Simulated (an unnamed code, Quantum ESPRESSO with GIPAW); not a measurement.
**Geometry and NMR shieldings of RbHO**

Aim: relax the atoms of RbHO and see how far that moves its NMR shieldings.

Method: DFT, PBE, plane-wave PAW (pslibrary 1.0.0 recipes), relaxation, in Quantum ESPRESSO with GIPAW 8.0dev (patched build).

## Step 1: The structure

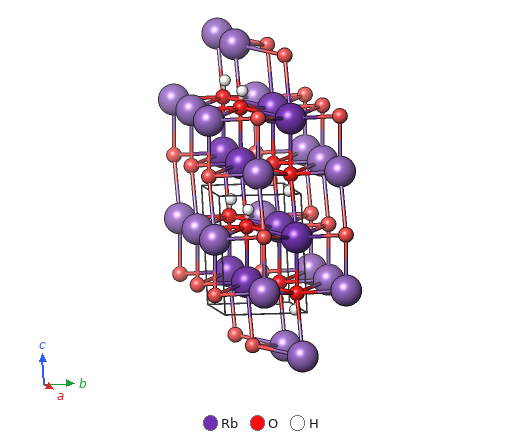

Start, viewed slightly off an axis; rubidium purple, oxygen red, hydrogen white. 2×1×2 cells are drawn. Some periodic images of atoms are drawn too.

## Step 2: A first single point

This run solves the electrons self-consistently at fixed geometry.

The input, input.yaml:

```yaml
crystal:
  lattice:
    - [4.1723591175, 0.0, 0.0]
    - [0.0, 4.15620205, 0.0]
    - [-1.4556818735, 0.0, 5.7717259413]
  atoms:
    - { symbol: Rb, position: [0.82666324, 0.75, 0.71171869] }
    - { symbol: Rb, position: [0.17333676, 0.25, 0.28828131] }
    - { symbol: O, position: [0.67095847, 0.75, 0.23010741] }
    - { symbol: O, position: [0.32904153, 0.25, 0.76989259] }
    - { symbol: H, position: [0.5221511, 0.75, 0.07765031] }
    - { symbol: H, position: [0.4778489, 0.25, 0.92234969] }
kpoints:
  mp_grid: { grid: [4, 4, 3] }
scf:
  occupations: { method: fermi_dirac, width: 0.02 }
hamiltonian:
  xc: pbe
output:
  forces: true
  stress: true
  efg:
    quadrupole_moments_barn: { Rb: 0.1335, O: -0.02558, H: 0.00285783 }
  write_density: true
  write_potential: true
  elf: true
  volumetric_format: npy
```

On the command line:

```sh
$ dft run input.yaml --threads 2 --pin off --max-ram 4096MiB --backend cpu --events-out ev --progress --plain --runs-dir out
```

Numbers of over 12 decimals in the logs are rounded to 6 here.

The log of the run:

```text
Rb: output.efg is read without spin–orbit coupling, which moves field gradients at and beside such atoms by some per cent and up to a factor of two; PAW files take it under magnetization.noncollinear and magnetization.spin_orbit
Engine: dft, aarch64-unknown-linux-gnu
Pseudopotentials: kind: paw
Pseudopotential: Rb, paw, valence charge 9, recommended cutoff 420 eV (normal), Rb.paw
Pseudopotential: O, paw, valence charge 6, recommended cutoff 420 eV (normal), O.paw
Pseudopotential: H, paw, valence charge 1, recommended cutoff 420 eV (normal), H.paw
Functional definition: PBE
  parameter kappa = 0.804
  parameter beta = 0.066725
  exchange = pbe_x(kappa = kappa, mu = beta*pi^2/3)
  correlation = pbe_c(beta = beta)
Crystal: 6 atoms, lattice volume = 100.088 Å³
Basis set: ecut = 420 eV, 1941 PW (Γ), exchange–correlation on 60×60×80 points (8 copies of the dense FFT grid, shifted against one another)
Bands: 22, of which v1, the nominal top of the filled ones, is band 16 counted from 1 (15 counted from 0)
Symmetry: 4 space group operations
Space group: P21/m (ITA 11), of the structure as read, at distance tolerance 4.6e-5 Å
k-points: 21 of 48
Non-local potential: Rb, projectors of the file, l = 0: 3, l = 1: 2, l = 2: 2
Non-local potential: O, projectors of the file, l = 0: 2, l = 1: 2, l = 2: 1
Non-local potential: H, projectors of the file, l = 0: 2, l = 1: 1
PAW form: soft (Blöchl's): semilocal exchange-correlation on the pseudo side does not see the compensation charge
PAW one-centre angular grid: Rb, 110 points (default); XC on 64 Gauss nodes
PAW one-centre angular grid: O, 110 points (default); XC on 64 Gauss nodes
PAW one-centre angular grid: H, 110 points (default); XC on 64 Gauss nodes
Initial density: superposition of atomic densities (neutral atoms: chi_scale 0, normalization atom), corrected by the library's trained network
Initial wavefunctions: pseudopotential atomic-orbital guess
Functional: x = pbe(κ = 0.804, μ = 0.219515), c = pbe(β = 0.066725)
SCF iter   1: F=—  HF=-7703.994384 eV  |F-HF|=—  |Δ(HF+E_count)|=         —  Δρ=1.18e-3  dr2=1.46e-3  ethr=1.77e-3  ⟨swp⟩=7.5  Hψ=2759  notcnv=0
preconditioner: auto → Resta (q_TF=auto, 2.256 Å⁻¹)  ε∞=2.9  [insulator: Δε(μ)=3.350 eV  Ē_g=14.076 eV  σ=0.020 eV  W_gap=1.00  n_scr=24 (ndim 8)  ℏωp=19.6 eV  f_vac=0.043  D(μ)=0.00/eV (n_scr^D=0)  ε∞_Penn≈2.9]
SCF iter   2: F=—  HF=-7703.994639 eV  |F-HF|=—  |Δ(HF+E_count)|=   2.55e-4  Δρ=6.60e-4  dr2=2.97e-4  ethr=4.58e-6  ⟨swp⟩=3.3  Hψ=1071  notcnv=0  defer=40
SCF iter   3: F=—  HF=-7703.994537 eV  |F-HF|=—  |Δ(HF+E_count)|=   1.03e-4  Δρ=3.02e-4  dr2=7.11e-5  ethr=9.29e-7  ⟨swp⟩=2.0  Hψ=712  notcnv=0  defer=40
SCF iter   4: F=—  HF=-7703.994560 eV  |F-HF|=—  |Δ(HF+E_count)|=   2.37e-5  Δρ=7.82e-5  dr2=5.18e-6  ethr=2.22e-7  ⟨swp⟩=2.5  Hψ=699  notcnv=0  defer=40
SCF iter   5: F=—  HF=-7703.994567 eV  |F-HF|=—  |Δ(HF+E_count)|=   6.67e-6  Δρ=2.37e-5  dr2=3.16e-7  ethr=1.62e-8  ⟨swp⟩=2.0  Hψ=667  notcnv=0  defer=40
SCF iter   6: F=-7703.994568 eV  HF=-7703.994568 eV  |F-HF|=3.39e-10  |Δ(HF+E_count)|=   5.32e-7  Δρ=5.24e-6  dr2=2.99e-8  ethr=3.13e-10  ⟨swp⟩=14.6  Hψ=3844  notcnv=0
SCF 1 converged in 6 iterations: F = -7703.994568 eV  dr2 = 2.99e-8
[...]
SCF converged after 6 iterations
Free energy (F): -7703.994568 eV
Harris-Foulkes:  -7703.994568 eV  (|F-HF|=3.39e-10)
Internal energy: -7703.994568 eV  (E = F + TS)
E sigma→0 (E₀):  -7703.994568 eV
Fermi energy:    5.051677 eV
--- Per-component energies (eV) ---
  E_band       = -188.895036
  E_kinetic    = 766.778159
  E_local      = -1855.852439  (includes V_loc(G=0)·N_el)
  E_nonlocal   = 446.144172
  E_hartree    = 544.708093
  E_xc         = -429.378310
  E_vxc        = -488.682814  (∫ρ·V_xc dr)
  E_paw        = -5553.252672  (= ΣΔE_a)
  E_vpaw       = -146.705563  (= ΣTr[D̂ρ^β])
  E_aug_tail   = 0.002298  (compensation charges beyond the density's cutoff)
  E_ewald      = -1623.143870
  E_smearing   = -0.000000  (= −TS)
  E_closure    = 0.000000  (closes the sum)
  Σ components = -7703.994568   (vs F -7703.994568, Δ=0.00e0)
--- Forces (eV/Å), atoms counted from 1 ---
  atom   1  Rb     0.00958977     0.00000000     0.00880254
  atom   2  Rb    -0.00958977     0.00000000    -0.00880254
  atom   3  O      0.10929670     0.00000000     0.22225736
  atom   4  O     -0.10929670     0.00000000    -0.22225736
  atom   5  H     -0.08346974     0.00000000    -0.18093956
  atom   6  H      0.08346974     0.00000000     0.18093956
  max |Σ_I F_I| component: 2.78e-17 eV/Å
--- Stress (GPa, compression-positive) ---
        1.414841       0.000000       0.176606
        0.000000       1.388972       0.000000
        0.176608       0.000000       2.071974
  P = ⅓ Tr σ = 1.6253 GPa (16.253 kbar)
--- PAW observables at the nuclei: V_zz in 10²¹ V/m², potentials from the cell's mean, atoms counted from 1 ---
  atom   1  Rb V_zz =    +3.334996   η = 0.2993   by run symmetry: allowed   C_q = +10.7654 MHz
            electrostatic potential = -5304.533726 V   contact ρ = none
  atom   2  Rb V_zz =    +3.334996   η = 0.2993   by run symmetry: allowed   C_q = +10.7654 MHz
            electrostatic potential = -5304.533726 V   contact ρ = none
  atom   3  O  V_zz =   +14.028447   η = 0.0083   by run symmetry: allowed   C_q = -8.6769 MHz
            electrostatic potential = -620.747476 V   contact ρ = none
  atom   4  O  V_zz =   +14.028447   η = 0.0083   by run symmetry: allowed   C_q = -8.6769 MHz
            electrostatic potential = -620.747476 V   contact ρ = none
  atom   5  H  V_zz =    +4.658803   η = 0.0181   by run symmetry: allowed   C_q = +0.3219 MHz
            electrostatic potential = -38.548440 V   contact ρ = none
  atom   6  H  V_zz =    +4.658803   η = 0.0181   by run symmetry: allowed   C_q = +0.3219 MHz
            electrostatic potential = -38.548440 V   contact ρ = none
--- Band table (eV; the first three rows and the last of 21) ---
  k-point 0: bands = [... 12 lower, 3.0314, 3.0571, 3.2420, 3.3352, 6.7073, 8.6879, 10.5034, 10.9498, ... 2 higher]
  k-point 1: bands = [... 12 lower, 2.9578, 3.0329, 3.1488, 3.3811, 7.6682, 8.9036, 9.5329, 10.0964, ... 2 higher]
  k-point 2: bands = [... 12 lower, 2.7701, 2.8654, 2.9592, 3.0756, 7.7442, 9.4016, 9.9945, 10.7119, ... 2 higher]
  k-point 20: bands = [... 12 lower, 2.9836, 2.9836, 3.0910, 3.0910, 9.1791, 9.1791, 10.6673, 10.6673, ... 2 higher]
```

Wall time 2.1 s (2 threads of Arm Neoverse V2, shared host); peak memory 0.39 GiB.

Reading the cycles: dr2 is the Hartree energy of the density residual (eV), the measure of convergence; HF is the Harris–Foulkes estimate of the energy, which meets the free energy F at convergence.

| Item | Value |
| --- | --- |
| free energy | -7703.9946 eV |
| Fermi energy | 5.052 eV |
| gap by band count | 3.326 eV |
| electrons | 32 |
| symmetry operations | 4 |
| pressure | 1.625 GPa |
| gap on the k-mesh | 3.326 eV |

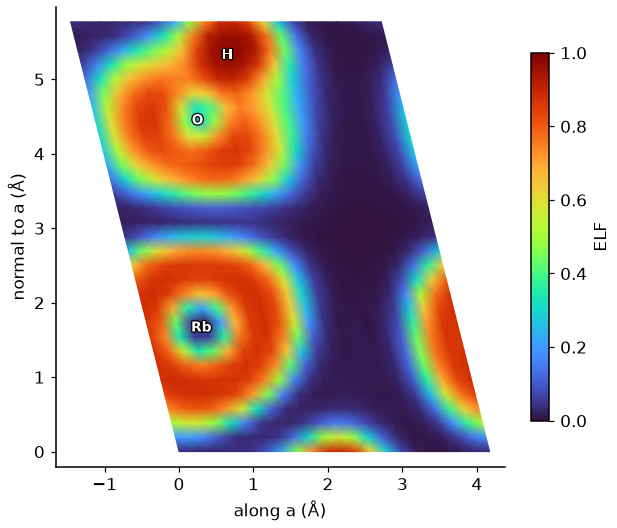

ELF in the ac plane at fractional y = 0.250, with atoms of Rb and O and H within 0.2 Å of it. It is the smooth field of the valence electrons, not physical close to the nuclei.

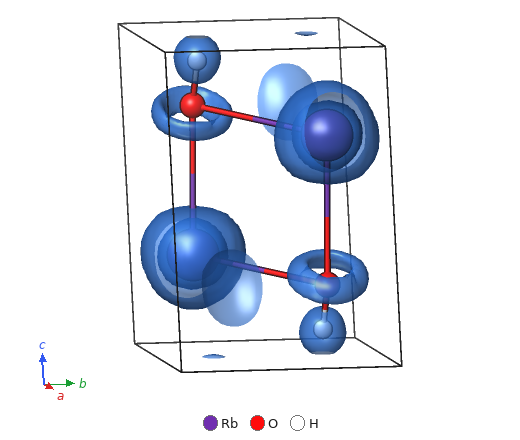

Surface of ELF = 0.85.

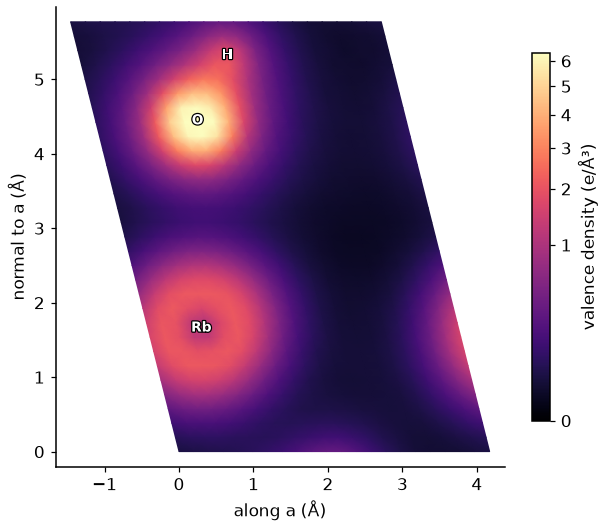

Valence density in the ac plane at fractional y = 0.250, with atoms of Rb and O and H within 0.2 Å of it. It is the smooth field of the valence electrons, not physical close to the nuclei. The colour scale is stretched toward low values.

At this level the gap is 3.33 eV on the k-mesh of the self-consistent run, which can miss the band edges.

(Continued in part 2 of 2.)

[Banner, clock, file and message-heading lines were taken out of the pw.x and gipaw.x logs.]

[Logs are printed without paths, hosts, clocks, repeated set-up lines and the standing remarks that a program may print on its own settings, such as how far it seeks lower states.]

[Hosts, paths, dates, database ids (printed as entryN), source tags and the programs' standing remarks are cut or masked in the printed files.]
